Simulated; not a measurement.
**Hf3H: geometry relaxation (part 1 of 2)**

Hf3H (slab, 4 atoms in the cell), computed with DFT PBE, scalar-relativistic, plane waves, PAW, no spin polarisation.

The structure derives from an entry of the Crystallography Open Database. The input holds or restrains some coordinates. Forces given for the steps count only the free coordinates. Figures and captions count atoms from 1; the log counts them from 0 in places.

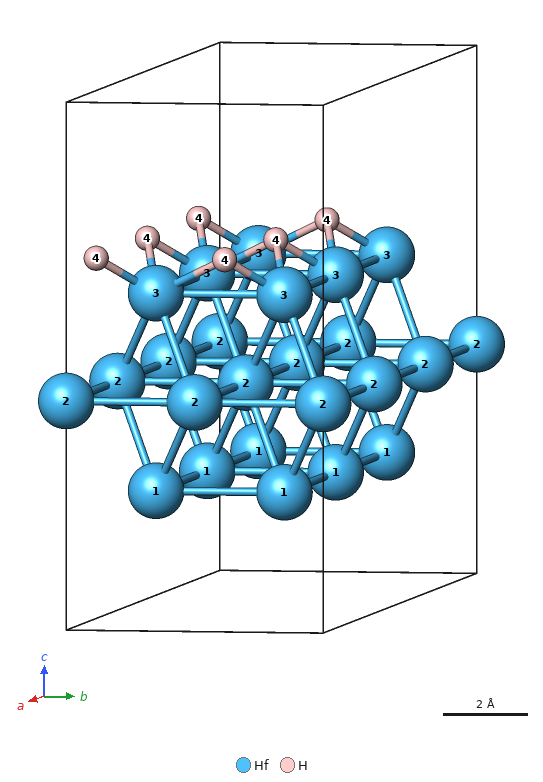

The input geometry (ball-and-stick view of the 3 × 2 repeat of the cell, with the vacuum cut short, seen slightly off an axis; atoms are numbered from 1 in the order of the input). An atom can appear more than once, as a periodic image. Near neighbours in the periodic cell (some may lie outside the picture): Hf has 6 Hf at 2.98 to 3.07 Å; Hf has 8 Hf at 2.97 to 3.07 Å; Hf has 3 H at 1.94 to 2.20 Å and 6 Hf at 2.97 to 3.07 Å; H has 3 Hf at 1.94 to 2.20 Å.

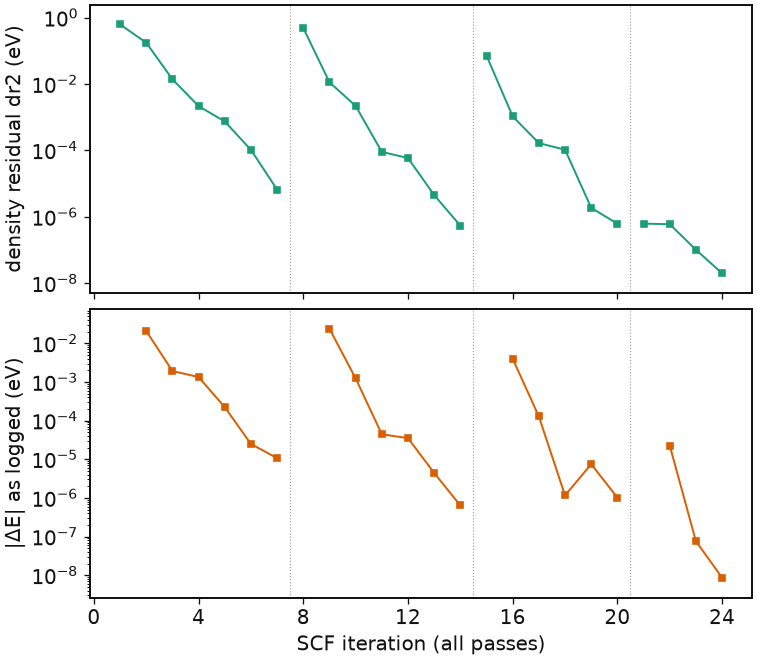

Convergence of the self-consistent field: density residual dr2 and size of the energy change against the SCF iteration. The dotted lines part the SCF passes of the relaxation: geometry steps, rejected trials and re-solves on a re-selected basis. The passes take 7, 7, 6 and 4 iterations.

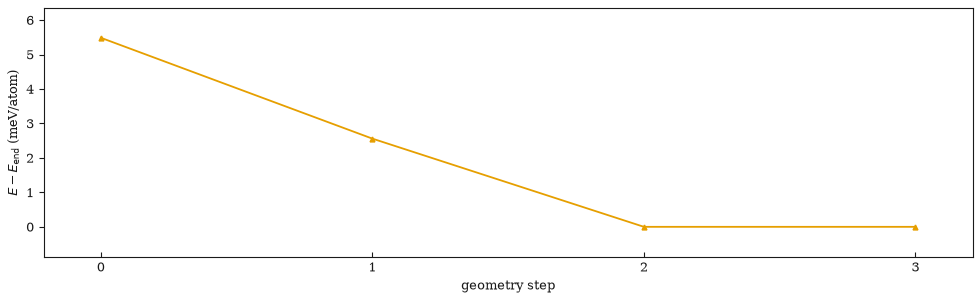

Progress of the restrained relaxation, step by step (the first geometry is step 0 here and step 1 in the log).

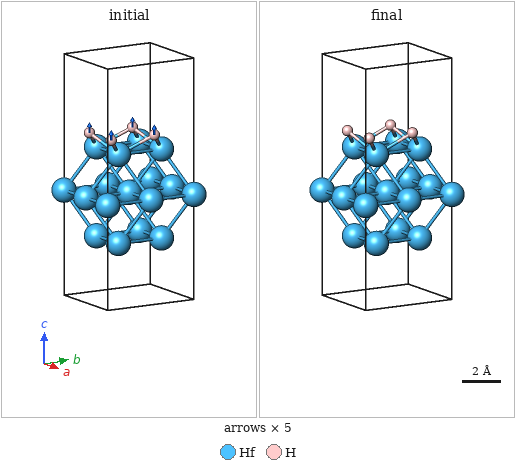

Before (left) and after (right) the restrained relaxation, at one scale (ball-and-stick view of the 2 × 2 repeat of the cell, with the vacuum cut short, seen slightly off an axis). The blue arrows give the displacements, magnified 5 times. Over 3 geometry steps the energy falls by 5.5 meV per atom. The largest force component goes from 0.38 to 0.0098 eV/Å. The largest move is that of H4, 0.11 Å. Hf stays in place. The lattice vectors keep their values. Among the contacts that change: Hf3–H4 1.944 → 2.005 Å. Among the angles that change: Hf3–H4–Hf3 107.5° → 103.9°, Hf3–H4–Hf3 95.5° → 92.2°. (Atoms are counted from 1 in the order of the input.)

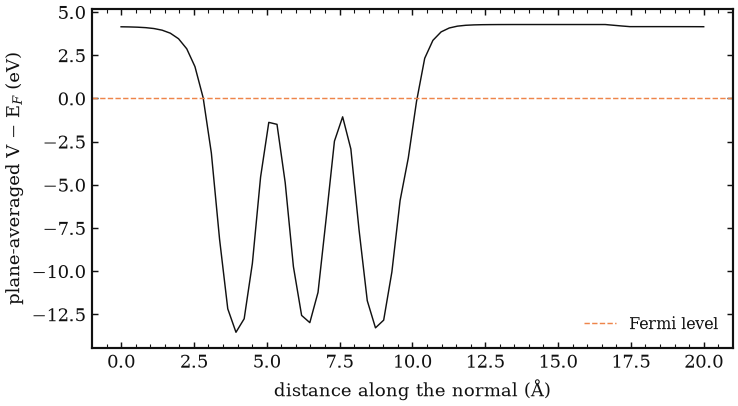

Plane average of the electrostatic potential energy of an electron across the cell, from the Fermi level. The vacuum level lies 4.28 eV above the Fermi level on the upper side and 4.16 eV on the lower.

The input and output of the run follow.

Input file
```yaml
crystal:
  lattice:
    - [3.0697355021, 0.0, 0.0]
    - [-1.0232451674, 2.8941743867, 0.0]
    - [0.0, 0.0, 20.2814081478]
  atoms:
    - { symbol: Hf, position: [0.5, 0.5, 0.1972249644] }
    - { symbol: Hf, position: [0.0, 0.0, 0.3153436029] }
    - { symbol: Hf, position: [0.5, 0.5, 0.4329782273] }
    - { symbol: H, position: [0.8333333333, 1.1666666667, 0.4820041535] }
basis:
  ecutwfc: 420
kpoints:
  mp_grid: { grid: [9, 9, 1] }
hamiltonian:
  xc: pbe
scf:
  occupations: { method: gaussian, width: 0.1 }
output:
  forces: true
  eigenvalues: true
relax:
  adjacent_minimum: "off"
  f_tol: 0.025
  max_steps: 16
  constraints: [{ sites: [0, 1, 2] }, { sites: [3], fix: xy }]
efield:
  axis: 3
  dipole_correction: true
  ramp_width: 0.04
```

Run as:
```bash
dft run input.yaml --threads 1 --pin off --max-ram 3072MiB --backend cpu --events-out ev --progress --plain --runs-dir out
```

What the program printed
```
Engine: dft, x86_64-unknown-linux-gnu
Pseudopotentials: kind: paw
Pseudopotential: Hf, paw, valence charge 26, recommended cutoff 420 eV (normal), Hf.paw
Pseudopotential: H, paw, valence charge 1, recommended cutoff 420 eV (normal), H.paw
Functional definition: PBE
  parameter kappa = 0.804
  parameter beta = 0.06672455060314922
  exchange = pbe_x(kappa = kappa, mu = beta*pi^2/3)
  correlation = pbe_c(beta = beta)
Crystal: 4 atoms, lattice volume = 180.187 Å³
Basis set: ecut = 420 eV, 3483 PW (Γ), exchange–correlation on 48×48×288 points (8 copies of the dense FFT grid, shifted against one another)
Bands: 48, of which v1, the nominal top of the filled ones, is band 40 counted from 1 (39 counted from 0)
Symmetry: 2 space group operations
Space group: Cm (ITA 8), of the structure as read, at distance tolerance 5.6e-5 Å
k-points: 25 of 81 (time reversal used)
Non-local potential: Hf, projectors of the file, l = 0: 3, l = 1: 2, l = 2: 2, l = 3: 3
Non-local potential: H, projectors of the file, l = 0: 2, l = 1: 1
PAW form: soft (Blöchl's): semilocal exchange-correlation on the pseudo side does not see the compensation charge
PAW one-centre angular grid: Hf, 590 points (default); XC on 64 Gauss nodes
PAW one-centre angular grid: H, 110 points (default); XC on 64 Gauss nodes
Initial density: superposition of atomic densities (neutral atoms: chi_scale 0, normalization atom), corrected by the library's trained network
Initial wavefunctions: pseudopotential atomic-orbital guess
Functional: x = pbe(κ = 0.804, μ = 0.2195149727645171), c = pbe(β = 0.06672455060314922)
SCF iter   1: F=—  HF=-47178.535768 eV  |F-HF|=—  |Δ(HF+E_count)|=         —  Δρ=4.78e-3  dr2=6.25e-1  ethr=1.77e-3  p=0.019 e·Å  D=1.90e-2 V/Å  ΔV_dip=-0.39 eV  dr2_dipole=2.01e-1  V_vac-E_F(+/−)=3.96/4.35 eV  ⟨swp⟩=5.5  Hψ=4025  notcnv=0
efield: sawtooth ramp at fractional position 0.8196 (placed from the atoms, in the widest stretch of the axis that holds none; the zero of the levels goes with the place), width 0.0400; the density the first Hamiltonian is built on has a dipole p = 0.019 e·Å; the dipole correction subtracts the counter field D = 1.90e-2 V/Å, which shifts the + side's vacuum level by -0.39 eV against the − side's; the planar-averaged density in the ramp window peaks in size at 1.6e-4 e/Å³
preconditioner: auto → LDOS  [metal: Δε(μ)=0.058 eV  Ē_g=17.075 eV  σ=0.100 eV  W_gap=0.31  n_scr=42 (ndim 8)  ℏωp=23.6 eV  f_vac=0.570  D(μ)=5.65/eV (n_scr^D=42)  β→1.0]
SCF iter   2: F=—  HF=-47178.514944 eV  |F-HF|=—  |Δ(HF+E_count)|=   2.08e-2  Δρ=2.65e-3  dr2=1.76e-1  ethr=7.91e-4  p=0.004 e·Å  D=4.46e-3 V/Å  ΔV_dip=-0.09 eV  dr2_dipole=6.21e-2  V_vac-E_F(+/−)=4.09/4.18 eV  ⟨swp⟩=2.0  Hψ=1543  notcnv=0  defer=53
SCF iter   3: F=—  HF=-47178.513023 eV  |F-HF|=—  |Δ(HF+E_count)|=   1.92e-3  Δρ=9.90e-4  dr2=1.39e-2  ethr=2.23e-4  p=0.008 e·Å  D=7.88e-3 V/Å  ΔV_dip=-0.16 eV  dr2_dipole=3.39e-3  V_vac-E_F(+/−)=4.10/4.26 eV  ⟨swp⟩=2.0  Hψ=1308  notcnv=0  defer=53
SCF iter   4: F=—  HF=-47178.511683 eV  |F-HF|=—  |Δ(HF+E_count)|=   1.34e-3  Δρ=4.83e-4  dr2=2.16e-3  ethr=1.76e-5  p=0.005 e·Å  D=4.80e-3 V/Å  ΔV_dip=-0.10 eV  dr2_dipole=6.06e-4  V_vac-E_F(+/−)=4.12/4.21 eV  ⟨swp⟩=2.0  Hψ=1878  notcnv=0  defer=49
SCF iter   5: F=—  HF=-47178.511461 eV  |F-HF|=—  |Δ(HF+E_count)|=   2.23e-4  Δρ=2.00e-4  dr2=7.44e-4  ethr=2.74e-6  p=0.003 e·Å  D=3.20e-3 V/Å  ΔV_dip=-0.06 eV  dr2_dipole=1.82e-4  V_vac-E_F(+/−)=4.13/4.19 eV  ⟨swp⟩=2.0  Hψ=1781  notcnv=0  defer=45
SCF iter   6: F=—  HF=-47178.511486 eV  |F-HF|=—  |Δ(HF+E_count)|=   2.49e-5  Δρ=8.43e-5  dr2=1.04e-4  ethr=9.42e-7  p=0.002 e·Å  D=2.27e-3 V/Å  ΔV_dip=-0.05 eV  dr2_dipole=9.84e-6  V_vac-E_F(+/−)=4.13/4.17 eV  ⟨swp⟩=1.1  Hψ=1158  notcnv=0  defer=45
SCF iter   7: F=-47178.511493 eV  HF=-47178.511496 eV  |F-HF|=2.92e-6  |Δ(HF+E_count)|=   1.07e-5  Δρ=3.56e-5  dr2=6.59e-6  ethr=1.98e-8  p=0.001 e·Å  D=1.31e-3 V/Å  ΔV_dip=-0.03 eV  dr2_dipole=6.33e-8  V_vac-E_F(+/−)=4.13/4.16 eV  ⟨swp⟩=10.8  Hψ=6482  notcnv=0
SCF 1 converged in 7 iterations: F = -47178.511493 eV  dr2 = 6.59e-6
  greatest PAW one-centre occupation: 0.998 electrons in one spin orbital (limit 2), on the Hf atom at site 1 (counted from 0), in its partial waves of l = 0
relax step   1: F+E_penalty+E_count = -47178.51149342 eV  Δ(F+E_penalty+E_count) = +0.000e0 eV  max|allowed force component| = 3.757e-1 eV/Å  Δτ_max = 0.0000 Å  (7 SCF iters, dr2 threshold 1.56e-5 eV, accepted)
Initial density: handed on by an earlier stage of this run
Initial wavefunctions: those handed on with the density
iter 1 solved again at ethr=7.51e-4 eV; its pass at ethr=3.10e-3 eV (dr2=5.94e-1 eV) is discarded
SCF iter   1: F=—  HF=-47178.545832 eV  |F-HF|=—  |Δ(HF+E_count)|=         —  Δρ=6.61e-3  dr2=4.89e-1  ethr=7.51e-4  p=0.001 e·Å  D=1.30e-3 V/Å  ΔV_dip=-0.03 eV  dr2_dipole=1.39e-1  V_vac-E_F(+/−)=4.11/4.13 eV  ⟨swp⟩=1.0  Hψ=3437  notcnv=0  defer=48
efield: sawtooth ramp at fractional position 0.8196 (handed on by an earlier solve), width 0.0400; the density the first Hamiltonian is built on has a dipole p = 0.001 e·Å; the dipole correction subtracts the counter field D = 1.30e-3 V/Å, which shifts the + side's vacuum level by -0.03 eV against the − side's; the planar-averaged density in the ramp window peaks in size at 3.2e-6 e/Å³
preconditioner: auto → LDOS  [metal: Δε(μ)=0.008 eV  Ē_g=17.060 eV  σ=0.100 eV  W_gap=0.04  n_scr=42 (ndim 8)  ℏωp=23.6 eV  f_vac=0.565  D(μ)=6.71/eV (n_scr^D=62)  β→1.0]
SCF iter   2: F=—  HF=-47178.522045 eV  |F-HF|=—  |Δ(HF+E_count)|=   2.38e-2  Δρ=1.53e-3  dr2=1.13e-2  ethr=6.19e-4  p=-0.012 e·Å  D=-1.16e-2 V/Å  ΔV_dip=0.24 eV  dr2_dipole=3.93e-3  V_vac-E_F(+/−)=4.40/4.16 eV  ⟨swp⟩=2.0  Hψ=1436  notcnv=0  defer=48
SCF iter   3: F=—  HF=-47178.523286 eV  |F-HF|=—  |Δ(HF+E_count)|=   1.24e-3  Δρ=4.76e-4  dr2=2.19e-3  ethr=1.43e-5  p=-0.012 e·Å  D=-1.16e-2 V/Å  ΔV_dip=0.23 eV  dr2_dipole=6.84e-4  V_vac-E_F(+/−)=4.40/4.16 eV  ⟨swp⟩=2.0  Hψ=1402  notcnv=0  defer=48
SCF iter   4: F=—  HF=-47178.523241 eV  |F-HF|=—  |Δ(HF+E_count)|=   4.44e-5  Δρ=1.82e-4  dr2=9.03e-5  ethr=2.78e-6  p=-0.012 e·Å  D=-1.18e-2 V/Å  ΔV_dip=0.24 eV  dr2_dipole=1.11e-7  V_vac-E_F(+/−)=4.40/4.16 eV  ⟨swp⟩=2.0  Hψ=1808  notcnv=0  defer=54
SCF iter   5: F=—  HF=-47178.523206 eV  |F-HF|=—  |Δ(HF+E_count)|=   3.52e-5  Δρ=7.82e-5  dr2=5.90e-5  ethr=1.12e-8  p=-0.012 e·Å  D=-1.20e-2 V/Å  ΔV_dip=0.24 eV  dr2_dipole=1.90e-5  V_vac-E_F(+/−)=4.41/4.16 eV  ⟨swp⟩=15.1  Hψ=7381  notcnv=0
iter 6 did not close the SCF: its close was put off until two iterations running show no level that it waits for move by more than its bar (scf_convergence_deferred on its scf_iter line)
SCF iter   6: F=-47178.523198 eV  HF=-47178.523201 eV  |F-HF|=3.80e-6  |Δ(HF+E_count)|=   4.44e-6  Δρ=3.05e-5  dr2=4.52e-6  ethr=1.12e-8  p=-0.012 e·Å  D=-1.20e-2 V/Å  ΔV_dip=0.24 eV  dr2_dipole=1.25e-6  V_vac-E_F(+/−)=4.41/4.17 eV  ⟨swp⟩=6.6  Hψ=5816  notcnv=0
SCF iter   7: F=-47178.523202 eV  HF=-47178.523202 eV  |F-HF|=5.58e-8  |Δ(HF+E_count)|=   6.38e-7  Δρ=1.11e-5  dr2=5.41e-7  ethr=5.72e-9  p=-0.012 e·Å  D=-1.20e-2 V/Å  ΔV_dip=0.24 eV  dr2_dipole=4.11e-8  V_vac-E_F(+/−)=4.41/4.17 eV  ⟨swp⟩=4.4  Hψ=4659  notcnv=0
SCF 2 converged in 7 iterations: F = -47178.523202 eV  dr2 = 5.41e-7
relax step   2: F+E_penalty+E_count = -47178.52320207 eV  Δ(F+E_penalty+E_count) = -1.171e-2 eV  max|allowed force component| = 2.592e-1 eV/Å  Δτ_max = 0.1950 Å  (7 SCF iters, dr2 threshold 8.82e-6 eV, accepted)
```

Timing: the PBE relaxation behind this (4 atoms in its input) took 62 s of wall time on one thread of AMD EPYC 7R43 (Zen 3), with a peak memory of 0.54 GiB. The host was shared with other jobs. The program was a development build.
